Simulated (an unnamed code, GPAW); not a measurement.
# Polarisability and absorbance of two-dimensional VO2 (model structure)

A sheet has no bulk dielectric constant, so the results for VO2 (model structure) are given per area. The structure is a model built here, which may or may not match a known phase. The cell is first relaxed with the unnamed code.

Program: GPAW 26.7.0. Level of theory: DFT, PBE, plane-wave PAW (GPAW data sets), scalar-relativistic, RPA, optical limit. Results are calculated unless marked as measured.

### Step 1. The structure

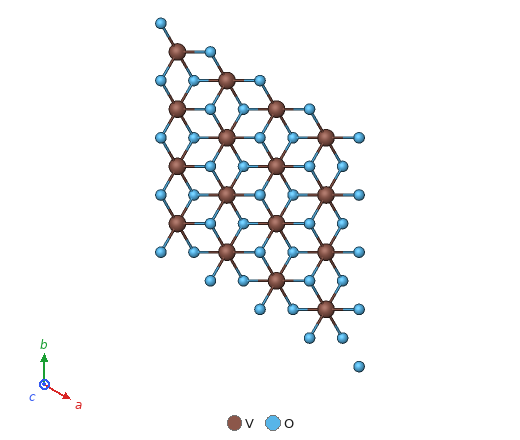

Start, viewed from above; vanadium brown, oxygen blue. 4×4×1 cells are drawn. Bonds to atoms that aren't drawn are left out. Some periodic images of atoms are drawn too.

The cell holds 3 atoms: 1 V and 2 O. Cell: a = 2.637 Å, b = 2.637 Å, c = 28.382 Å, α = 90.0°, β = 90.0°, γ = 120.0°. All S replaced by O in a single layer of VS2. Vacuum lies along c. The height across the vacuum is the one that the program set for its solve, not the one typed.

As a file:

```cif
data_structure
_symmetry_space_group_name_H-M 'P 1'
_symmetry_Int_Tables_number 1
_cell_length_a 2.6374
_cell_length_b 2.6373
_cell_length_c 28.3823
_cell_angle_alpha 90.000
_cell_angle_beta 90.000
_cell_angle_gamma 120.000
_cell_volume 170.97
loop_
_atom_site_label
_atom_site_type_symbol
_atom_site_fract_x
_atom_site_fract_y
_atom_site_fract_z
_atom_site_occupancy
V1 V 0.33333 0.66667 0.33191 1
O2 O 0.00000 0.00000 0.37227 1
O3 O 0.66667 0.33333 0.29154 1
```

### Step 2. Relaxation

Spectra hang on bond lengths, so the cell is first brought to its minimum.

This step: DFT, PBE, plane-wave PAW, default files, scalar-relativistic, relaxation (unnamed code).

File input.yaml:

```yaml
crystal:
  lattice:
    - [2.6373498076, -2.9e-09, 0.0]
    - [-1.3186749013, 2.2840119335, 0.0]
    - [0.0, 0.0, 18.84047793]
  atoms:
    - { symbol: V, position: [0.3333333333, 0.6666666667, 0.5], spin: 2.0 }
    - { symbol: O, position: [0.0, 0.0, 0.56080425] }
    - { symbol: O, position: [0.6666666667, 0.3333333333, 0.43919575] }
  periodic: [true, true, false]
magnetization:
  spin_polarized: true
kpoints:
  mp_grid: { grid: [10, 10, 1] }
scf:
  occupations: { method: fermi_dirac, width: 0.05 }
hamiltonian:
  xc: pbe
output:
  forces: true
  stress: true
relax:
  f_tol: 0.02
  max_steps: 50
  cell: {}
```

On the command line:

```console
dft run input.yaml --threads 1 --pin off --max-ram 4096MiB --backend cpu --events-out ev --progress --plain --runs-dir out
```

Numbers of over 12 decimals in the logs are rounded to 6 here.

Output:

```text
Warning: crystal.periodic: the lattice vector that does not repeat stood 0.000° off the slab's normal, 18.840 Å along it as the deck builds it. The run solves the slab on a vector along the normal, 28.382 Å long, with every atom where it was (on the deck's vector they left 16.55 Å outside them, and the widest stretch free of ions among them is 1.15 Å). A fractional position that the run reports is one of the run's ce [...]
crystal.periodic: the lattice vector that does not repeat stood 0.000° off the slab's normal, 18.840 Å along it as the deck builds it. The run solves the slab on a vector along the normal, 28.382 Å long, with every atom where it was (on the deck's vector they left 16.55 Å outside them, and the widest stretch free of ions among them is 1.15 Å). A fractional position that the run reports is one of the run's cell, which [...]
Engine: dft, aarch64-unknown-linux-gnu
Pseudopotentials: kind: paw
Pseudopotential: V, paw, valence charge 13, recommended cutoff 420 eV (normal), V.paw
Pseudopotential: O, paw, valence charge 6, recommended cutoff 420 eV (normal), O.paw
Functional definition: PBE
  parameter kappa = 0.804
  parameter beta = 0.066725
  exchange = pbe_x(kappa = kappa, mu = beta*pi^2/3)
  correlation = pbe_c(beta = beta)
Crystal: 3 atoms, lattice volume = 170.968 Å³
Basis set: ecut = 420 eV, 3425 PW (Γ), exchange–correlation on 36×36×384 points (8 copies of the dense FFT grid, shifted against one another)
Bands: 18, of which v1, the nominal top of the filled ones, is band 13 counted from 1 (12 counted from 0)
Symmetry: 12 space group operations
Space group: P-3m1 (ITA 164), of the structure as read, at distance tolerance 5.6e-5 Å
Magnetic group: BNS 164.85 (UNI 1315), of the structure as read, at distance tolerance 5.6e-5 Å
k-points: 14 of 100
Non-local potential: V, projectors of the file, l = 0: 3, l = 1: 2, l = 2: 3, l = 3: 1
Non-local potential: O, projectors of the file, l = 0: 2, l = 1: 2, l = 2: 1
PAW form: soft (Blöchl's): semilocal exchange-correlation on the pseudo side does not see the compensation charge
PAW one-centre angular grid: V, 590 points (default); XC on 64 Gauss nodes
PAW one-centre angular grid: O, 110 points (default); XC on 64 Gauss nodes
Initial density: superposition of atomic densities (neutral atoms: chi_scale 0, normalization atom)
Starting moments: Σ|m| = 2 μB on 1 of 3 sites
Initial wavefunctions: pseudopotential atomic-orbital guess
Functional: x = pbe(κ = 0.804, μ = 0.219515), c = pbe(β = 0.066725)
SCF iter   1: F=—  HF=-4052.068858 eV  |F-HF|=—  |Δ(HF+E_count)|=         —  Δρ=5.86e-2 (↑5.86e-2 ↓3.98e-2)  dr2=1.46e1  dr2_m=6.72e-1  M=1.000 μB ∫|m|=1.145 μB  β_m=0.30  ethr=3.10e-3  ⟨swp⟩=13.9  Hψ=4609  notcnv=0
Mixer restart at iter 1: flushing history
preconditioner: auto → LDOS  [metal: Δε(μ)=0.078 eV  Ē_g=13.983 eV  σ=0.050 eV  W_gap=0.36  n_scr=16 (ndim 8)  ℏωp=11.7 eV  f_vac=0.799  D(μ)=1.08/eV (n_scr^D=8)]
spin=Collinear: LDOS preconditioning applied to the charge; magnetization (m = ρ↑ − ρ↓) channel mixes plain (no charge-response kernel on spin).
SCF iter   2: F=—  HF=-4049.308418 eV  |F-HF|=—  |Δ(HF+E_count)|=    2.76e0  Δρ=3.46e-2 (↑3.46e-2 ↓2.14e-2)  dr2=4.92e0  dr2_m=2.90e-1  M=1.000 μB ∫|m|=1.154 μB  β_m=0.49  ethr=3.10e-3  ⟨swp⟩=4.5  Hψ=1597  notcnv=0  defer=17
SCF iter   3: F=—  HF=-4048.139955 eV  |F-HF|=—  |Δ(HF+E_count)|=    1.17e0  Δρ=7.20e-3 (↑5.46e-3 ↓7.20e-3)  dr2=4.18e-2  dr2_m=3.19e-2  M=0.900 μB ∫|m|=1.049 μB  β_m=0.61  ethr=3.10e-3  ⟨swp⟩=4.4  Hψ=1574  notcnv=0  defer=15
SCF iter   4: F=—  HF=-4048.373922 eV  |F-HF|=—  |Δ(HF+E_count)|=         —  Δρ=1.56e-2 (↑1.56e-2 ↓1.30e-2)  dr2=1.82e-2  dr2_m=3.19e-1  M=0.368 μB ∫|m|=0.447 μB  β_m=0.61  ethr=1.67e-4  ⟨swp⟩=4.0  Hψ=1601  notcnv=0  defer=10
SCF iter   5: F=—  HF=-4048.341252 eV  |F-HF|=—  |Δ(HF+E_count)|=   3.27e-2  Δρ=6.93e-3 (↑6.64e-3 ↓6.93e-3)  dr2=2.55e-3  dr2_m=7.16e-2  M=0.283 μB ∫|m|=0.334 μB  β_m=0.80  ethr=7.27e-5  ⟨swp⟩=4.0  Hψ=1121  notcnv=0  defer=10
SCF iter   6: F=—  HF=-4048.338412 eV  |F-HF|=—  |Δ(HF+E_count)|=   2.84e-3  Δρ=2.28e-3 (↑1.18e-3 ↓2.28e-3)  dr2=2.38e-3  dr2_m=4.55e-3  M=0.162 μB ∫|m|=0.178 μB  β_m=0.77  ethr=1.02e-5  ⟨swp⟩=3.8  Hψ=1432  notcnv=0  defer=10
SCF iter   7: F=—  HF=-4048.338374 eV  |F-HF|=—  |Δ(HF+E_count)|=   3.84e-5  Δρ=8.66e-4 (↑8.66e-4 ↓8.63e-4)  dr2=2.38e-5  dr2_m=1.16e-3  M=0.109 μB ∫|m|=0.117 μB  β_m=0.88  ethr=9.52e-6  ⟨swp⟩=3.1  Hψ=1203  notcnv=0  defer=10
SCF iter   8: F=—  HF=-4048.338636 eV  |F-HF|=—  |Δ(HF+E_count)|=   2.62e-4  Δρ=4.25e-4 (↑3.57e-4 ↓4.25e-4)  dr2=8.01e-6  dr2_m=2.38e-4  M=0.062 μB ∫|m|=0.064 μB  β_m=0.94  ethr=9.54e-8  ⟨swp⟩=4.8  Hψ=1556  notcnv=0  defer=12
SCF iter   9: F=—  HF=-4048.338718 eV  |F-HF|=—  |Δ(HF+E_count)|=   8.21e-5  Δρ=8.90e-5 (↑8.90e-5 ↓8.79e-5)  dr2=1.83e-6  dr2_m=1.16e-5  M=0.015 μB ∫|m|=0.015 μB  β_m=0.97  ethr=3.21e-8  ⟨swp⟩=4.6  Hψ=1363  notcnv=0  defer=12
SCF iter  10: F=—  HF=-4048.338718 eV  |F-HF|=—  |Δ(HF+E_count)|=   3.17e-7  Δρ=1.99e-5 (↑1.99e-5 ↓1.72e-5)  dr2=4.54e-7  dr2_m=4.18e-7  M=-0.002 μB ∫|m|=0.003 μB  β_m=0.99  ethr=7.31e-9  ⟨swp⟩=4.4  Hψ=1323  notcnv=0  defer=12
SCF iter  11: F=—  HF=-4048.338718 eV  |F-HF|=—  |Δ(HF+E_count)|=   4.13e-7  Δρ=4.15e-6 (↑3.88e-6 ↓4.15e-6)  dr2=1.03e-8  dr2_m=2.34e-8  M=-0.000 μB ∫|m|=0.001 μB  β_m=0.99  ethr=1.81e-9  ⟨swp⟩=3.2  Hψ=1122  notcnv=0  defer=12
SCF iter  12: F=—  HF=-4048.338718 eV  |F-HF|=—  |Δ(HF+E_count)|=   7.75e-8  Δρ=9.64e-7 (↑9.64e-7 ↓5.38e-7)  dr2=1.83e-9  dr2_m=2.81e-10  M=-0.000 μB ∫|m|=0.000 μB  β_m=0.93  ethr=4.11e-11  ⟨swp⟩=4.3  Hψ=1341  notcnv=0  defer=12
SCF iter  13: F=—  HF=-4048.338718 eV  |F-HF|=—  |Δ(HF+E_count)|=   6.55e-9  Δρ=2.63e-7 (↑2.63e-7 ↓2.31e-7)  dr2=1.05e-10  dr2_m=6.52e-11  M=0.000 μB ∫|m|=0.000 μB  β_m=0.89  ethr=7.31e-12  ⟨swp⟩=3.8  Hψ=1229  notcnv=0  defer=12
SCF iter  14: F=-4048.338718 eV  HF=-4048.338718 eV  |F-HF|=1.13e-10  |Δ(HF+E_count)|=  3.28e-10  Δρ=3.67e-8 (↑3.67e-8 ↓2.88e-8)  dr2=8.75e-13  dr2_m=1.37e-12  M=0.000 μB ∫|m|=0.000 μB  ethr=1.00e-12  ⟨swp⟩=1.5  Hψ=1648  notcnv=0
WARN: the starting moments were not kept: the SCF closed with an absolute magnetisation of 1.2e-5 μB, where they sum to 2 μB in size (1 site). That is at most 0.1 of that sum. Measured as dr2_m measures the in/out step, that magnetisation stands 1.1e-10 eV from none, at or under the dr2_threshold of 1.0e-7 eV: it is no larger than a step whose dr2_m would equal this threshold. The system may hold no moment; this SCF  [...]
SCF 1 converged in 14 iterations: F = -4048.338718 eV  dr2 = 8.75e-13
[...]
SCF iter   6: F=—  HF=-4048.845267 eV  |F-HF|=—  |Δ(HF+E_count)|=   8.02e-6  Δρ=3.20e-5 (↑2.27e-5 ↓3.20e-5)  dr2=2.86e-6  dr2_m=5.03e-7  M=-1.000 μB ∫|m|=1.086 μB  β_m=0.85  ethr=2.72e-7  ⟨swp⟩=3.2  Hψ=1132  notcnv=0
SCF iter   7: F=—  HF=-4048.845273 eV  |F-HF|=—  |Δ(HF+E_count)|=   5.54e-6  Δρ=1.12e-5 (↑6.97e-6 ↓1.12e-5)  dr2=4.28e-7  dr2_m=2.26e-8  M=-1.000 μB ∫|m|=1.087 μB  β_m=0.83  ethr=1.14e-8  ⟨swp⟩=3.6  Hψ=1133  notcnv=0
SCF iter   8: F=-4048.845274 eV  HF=-4048.845274 eV  |F-HF|=7.13e-8  |Δ(HF+E_count)|=   9.51e-7  Δρ=2.49e-6 (↑2.49e-6 ↓2.25e-6)  dr2=1.25e-8  dr2_m=4.95e-9  M=-1.000 μB ∫|m|=1.087 μB  ethr=1.20e-9  ⟨swp⟩=6.2  Hψ=1946  notcnv=0
SCF 3 converged in 8 iterations: F = -4048.845274 eV  dr2 = 1.25e-8
relax step   3: F+E_penalty+E_count = -4048.84527372 eV  Δ(F+E_penalty+E_count) = -9.207e-2 eV  max|allowed force component| = 9.787e-2 eV/Å  Δτ_max = 0.0756 Å  P = -1.006 N/m  Ω = 202.419 Å³  energy of the carried Pulay correction = -2.750e-2 eV  fix = [c, alpha, beta]  reactions: c -0.000 N/m  (8 SCF iters, dr2 threshold 3.00e-7 eV, accepted)
[...]
relax step   4: F+E_penalty+E_count = -4048.85128172 eV  Δ(F+E_penalty+E_count) = -6.008e-3 eV  max|allowed force component| = 6.561e-3 eV/Å  Δτ_max = 0.0134 Å  P = -0.037 N/m  Ω = 200.084 Å³  energy of the carried Pulay correction = -2.562e-2 eV  fix = [c, alpha, beta]  reactions: c -0.000 N/m  (6 SCF iters, dr2 threshold 3.00e-7 eV, accepted)
[...]
relax step   5: F+E_penalty+E_count = -4048.92677410 eV  Δ(F+E_penalty+E_count) = -7.549e-2 eV  max|allowed force component| = 1.556e-2 eV/Å  Δτ_max = 0.0000 Å  P = +1.906 N/m  Ω = 200.084 Å³  fix = [c, alpha, beta]  reactions: c +0.000 N/m  stress off target by 1.91e0 N/m on what of the cell is left free  SCF on the basis re-selected at this cell (its energy is not comparable with the rows above)  (9 SCF iters)
[...]
relax step   6: F+E_penalty+E_count = -4048.92772980 eV  Δ(F+E_penalty+E_count) = -9.557e-4 eV  max|allowed force component| = 2.665e-1 eV/Å  Δτ_max = 0.0005 Å  P = -0.885 N/m  Ω = 204.361 Å³  energy of the carried Pulay correction = -3.729e-3 eV  fix = [c, alpha, beta]  reactions: c -0.000 N/m  (8 SCF iters, dr2 threshold 3.00e-7 eV, accepted)
[...]
relax step   7: F+E_penalty+E_count = -4048.93165248 eV  Δ(F+E_penalty+E_count) = -3.923e-3 eV  max|allowed force component| = 1.078e-2 eV/Å  Δτ_max = 0.0137 Å  P = -0.007 N/m  Ω = 204.294 Å³  energy of the carried Pulay correction = -3.665e-3 eV  fix = [c, alpha, beta]  reactions: c -0.000 N/m  (6 SCF iters, dr2 threshold 3.00e-7 eV, accepted)
iter 1 solved again at ethr=6.44e-8 eV; its pass at ethr=3.10e-3 eV (dr2=1.61e-5 eV) is discarded
SCF iter   1: F=—  HF=-4048.934539 eV  |F-HF|=—  |Δ(HF+E_count)|=         —  Δρ=5.04e-5 (↑4.99e-5 ↓5.04e-5)  dr2=2.19e-6  dr2_m=1.73e-8  M=-1.000 μB ∫|m|=1.094 μB  β_m=0.65  ethr=6.44e-8  ⟨swp⟩=6.6  Hψ=6566  notcnv=0
preconditioner: auto → LDOS  [metal: Δε(μ)=0.106 eV  Ē_g=10.993 eV  σ=0.050 eV  W_gap=0.49  n_scr=14 (ndim 8)  ℏωp=10.7 eV  f_vac=0.823  D(μ)=1.84/eV (n_scr^D=10)]
spin=Collinear: LDOS preconditioning applied to the charge; magnetization (m = ρ↑ − ρ↓) channel mixes plain (no charge-response kernel on spin).
SCF iter   2: F=—  HF=-4048.935228 eV  |F-HF|=—  |Δ(HF+E_count)|=   6.89e-4  Δρ=1.73e-5 (↑1.70e-5 ↓1.73e-5)  dr2=4.53e-7  dr2_m=3.02e-9  M=-1.000 μB ∫|m|=1.094 μB  β_m=0.55  ethr=8.78e-9  ⟨swp⟩=3.0  Hψ=1017  notcnv=0
SCF iter   3: F=—  HF=-4048.935364 eV  |F-HF|=—  |Δ(HF+E_count)|=   1.36e-4  Δρ=6.28e-6 (↑6.18e-6 ↓6.28e-6)  dr2=6.40e-8  dr2_m=5.82e-10  M=-1.000 μB ∫|m|=1.094 μB  β_m=0.68  ethr=1.81e-9  ⟨swp⟩=3.0  Hψ=956  notcnv=0
SCF iter   4: F=—  HF=-4048.935405 eV  |F-HF|=—  |Δ(HF+E_count)|=   4.05e-5  Δρ=6.45e-7 (↑6.42e-7 ↓6.45e-7)  dr2=1.15e-9  dr2_m=1.02e-10  M=-1.000 μB ∫|m|=1.094 μB  β_m=0.78  ethr=2.56e-10  ⟨swp⟩=3.6  Hψ=1122  notcnv=0
SCF iter   5: F=—  HF=-4048.935399 eV  |F-HF|=—  |Δ(HF+E_count)|=   5.39e-6  Δρ=2.59e-7 (↑1.28e-7 ↓2.59e-7)  dr2=1.98e-10  dr2_m=2.34e-11  M=-1.000 μB ∫|m|=1.094 μB  β_m=0.72  ethr=4.61e-12  ⟨swp⟩=4.2  Hψ=1275  notcnv=0
SCF iter   6: F=—  HF=-4048.935399 eV  |F-HF|=—  |Δ(HF+E_count)|=   1.44e-8  Δρ=1.11e-7 (↑4.47e-8 ↓1.11e-7)  dr2=9.47e-12  dr2_m=8.24e-12  M=-1.000 μB ∫|m|=1.094 μB  β_m=0.86  ethr=1.00e-12  ⟨swp⟩=3.2  Hψ=1022  notcnv=0
SCF iter   7: F=-4048.935399 eV  HF=-4048.935399 eV  |F-HF|=1.90e-10  |Δ(HF+E_count)|=  4.17e-10  Δρ=3.99e-8 (↑1.37e-8 ↓3.99e-8)  dr2=2.82e-12  dr2_m=8.70e-13  M=-1.000 μB ∫|m|=1.094 μB  ethr=1.00e-12  ⟨swp⟩=7.7  Hψ=3030  notcnv=0
SCF 8 converged in 7 iterations: F = -4048.935399 eV  dr2 = 2.82e-12
relax step   8: F+E_penalty+E_count = -4048.93539925 eV  Δ(F+E_penalty+E_count) = -3.747e-3 eV  max|allowed force component| = 1.065e-2 eV/Å  Δτ_max = 0.0000 Å  P = +0.024 N/m  Ω = 204.294 Å³  fix = [c, alpha, beta]  reactions: c +0.000 N/m  stress off target by 2.44e-2 N/m on what of the cell is left free  SCF on the basis re-selected at this cell (its energy is not comparable with the rows above)  (7 SCF iters)
basis re-selected at this cell: Δ(F+E_penalty+E_count) = -3.747e-3 eV, ΔP = +0.032 N/m vs the last step (what re-selecting the basis moved, of the pressure what is left beyond the Pulay correction that the steps carried, after the strain that the cell walked since its last selection, with what the two solves' SCF thresholds leave and, on support functions, any second-order correction that the steps lacked; it is no m [...]
SCF converged after 7 iterations
Magnetization: -1.0000 μB (12.0000 up, 13.0000 down)
Absolute magnetization: 1.0948 μB (∫|ρ↑−ρ↓|, with the PAW one-centre terms)
Spin contamination: 0.0120 ħ² per cell (⟨S²⟩ above its minimum at these occupations)
Per-site moments (μB) at R_I (Å): [(-0.786570, 0.800413), (0.012938, 0.800413), (0.012938, 0.800413)]
Free energy (F): -4048.935399 eV
Harris-Foulkes:  -4048.935399 eV  (|F-HF|=1.90e-10)
Internal energy: -4048.920197 eV  (E = F + TS)
E sigma→0 (E₀):  -4048.927798 eV
Entropy (-TS):   -0.015202 eV (-5.067 meV/atom)
Fermi energy:    -6.528709 eV
--- Per-component energies (eV) ---
  E_band       = -660.004994
  E_kinetic    = 684.258667
  E_local      = -49998.324429  (includes V_loc(G=0)·N_el)
  E_nonlocal   = 46.122267
  E_hartree    = 24612.411156
  E_xc         = -277.629418
  E_vxc        = -353.123354  (∫ρ·V_xc dr)
  E_paw        = -1425.559177  (= ΣΔE_a)
  E_vpaw       = -263.765847  (= ΣTr[D̂ρ^β])
  E_aug_tail   = 0.005199  (compensation charges beyond the density's cutoff)
  E_ewald      = 22309.795539
  E_smearing   = -0.015202  (= −TS)
  E_closure    = -0.000000  (closes the sum)
  Σ components = -4048.935399   (vs F -4048.935399, Δ=0.00e0)
--- Forces (eV/Å), atoms counted from 1 ---
  atom   1  V      0.00000000     0.00000000     0.00000000
  atom   2  O      0.00000000     0.00000000    -0.01065267
  atom   3  O     -0.00000000    -0.00000000     0.01065267
  max |Σ_I F_I| component: 1.85e-17 eV/Å
--- 2D stress c σ (N/m, compression-positive) ---
        0.024432      -0.000000      -0.000000
       -0.000000       0.024432       0.000000
       -0.000000       0.000000       0.000000
  P = ½ c Tr σ = 0.0244 N/m
--- Relaxed structure (6 steps of the walk, 6 accepted, 2 SCFs on fresh bases) ---
  F+E_penalty+E_count = -4048.93539925 eV   max|allowed force component| = 1.065e-2 eV/Å   (the final SCF, on the basis selected at the relaxed cell)
  cell:  # Å, volume = 204.2941 Å³
    - [2.882960, -3.1628288537800044e-9, 0]
    - [-1.441480, 2.496717, 0]
    - [0, 0, 28.382325]
  atoms:
    - { symbol: V, position: [0.333333, 0.666667, 0.331905] }
    - { symbol: O, position: [-4.160848408618184e-18, -2.080424204309091e-18, 0.367044] }
    - { symbol: O, position: [0.666667, 0.333333, 0.296766] }
```

It took 87 s on 1 thread of Arm Neoverse N1, shared host; peak memory 0.47 GiB.

With the open boundary the program solves in a cell lengthened to 28.4 Å along the normal; volumes below are of that cell.

The steps of the relaxation:

```csv
step,energy less that of the first step (eV),largest force component (eV/Å),volume (Å³)
1,0.0000,0.3665,170.97
2,-0.4145,0.3034,187.32
3,-0.5066,0.0979,202.42
4,-0.5126,0.0066,200.08
5*,-0.5881,0.0156,200.08
6,-0.5890,0.2665,204.36
7,-0.5929,0.0108,204.29
8*,-0.5967,0.0107,204.29
```

Relaxation steps marked * repeat the geometry before them on a plane-wave basis chosen anew for their cell, so energy and pressure can jump there.

The run keeps the 12 symmetry operations that it works with, so distortions that break them were not tested.

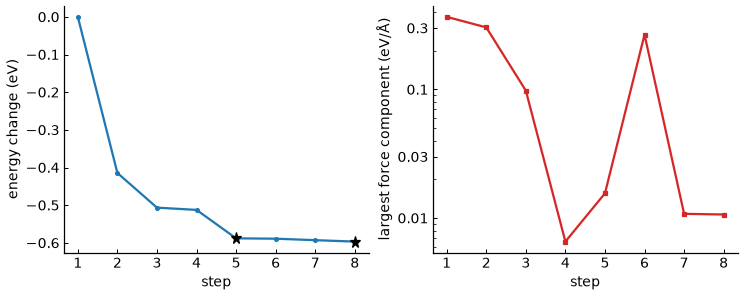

Energy and largest force along the relaxation. Stars mark steps on a basis chosen anew.

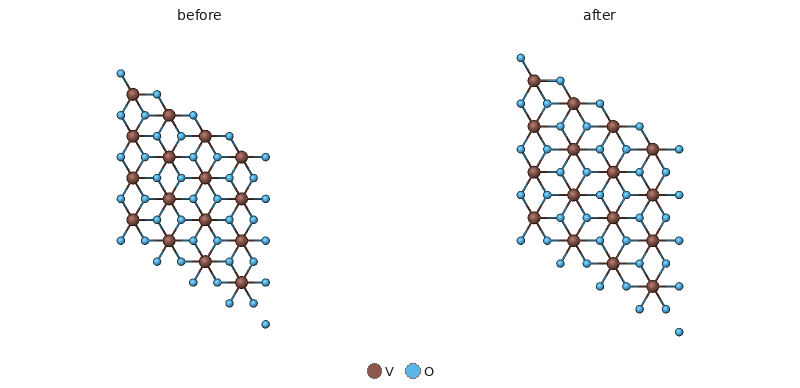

The structure before and after the relaxation, drawn at the same scale. Bonds to atoms that aren't drawn are left out.

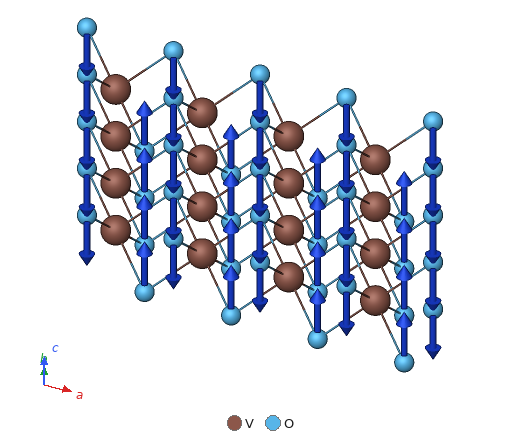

Displacements in the relaxation, exaggerated, measured against the changing cell; the longest in the cell stands for 0.15 Å. Bonds to atoms that aren't drawn are left out. 4×4×1 cells are drawn. Some periodic images of atoms are drawn too.

```csv
cell as run,before,after,change
a (Å),2.637,2.883,+9.3 %
b (Å),2.637,2.883,+9.3 %
```

The atoms that moved most (Å, along periodic axes as changes of fractional coordinates times the final cell, across vacuum about the mean position):

```csv
atom,dx,dy,dz,length
O3,0.000,0.000,0.148,0.148
O2,0.000,0.000,-0.148,0.148
```

Final coordinates:

```cif
data_structure
_symmetry_space_group_name_H-M 'P 1'
_symmetry_Int_Tables_number 1
_cell_length_a 2.8830
_cell_length_b 2.8830
_cell_length_c 28.3823
_cell_angle_alpha 90.000
_cell_angle_beta 90.000
_cell_angle_gamma 120.000
_cell_volume 204.29
loop_
_atom_site_label
_atom_site_type_symbol
_atom_site_fract_x
_atom_site_fract_y
_atom_site_fract_z
_atom_site_occupancy
V1 V 0.33333 0.66667 0.33191 1
O2 O 0.00000 0.00000 0.36704 1
O3 O 0.66667 0.33333 0.29677 1
```

The relaxation ends with a largest force component of 0.011 eV/Å.

(Continued in part 2 of 2.)

[Machine, clock and banner lines and Python warnings are left out of the logs.]

[Logs are printed without paths, hosts, clocks, repeated set-up lines and the standing remarks that a program may print on its own settings, such as how far it seeks lower states.]

[Hosts, paths, dates, database ids (printed as entryN), source tags and the programs' standing remarks are cut or masked in the printed files.]
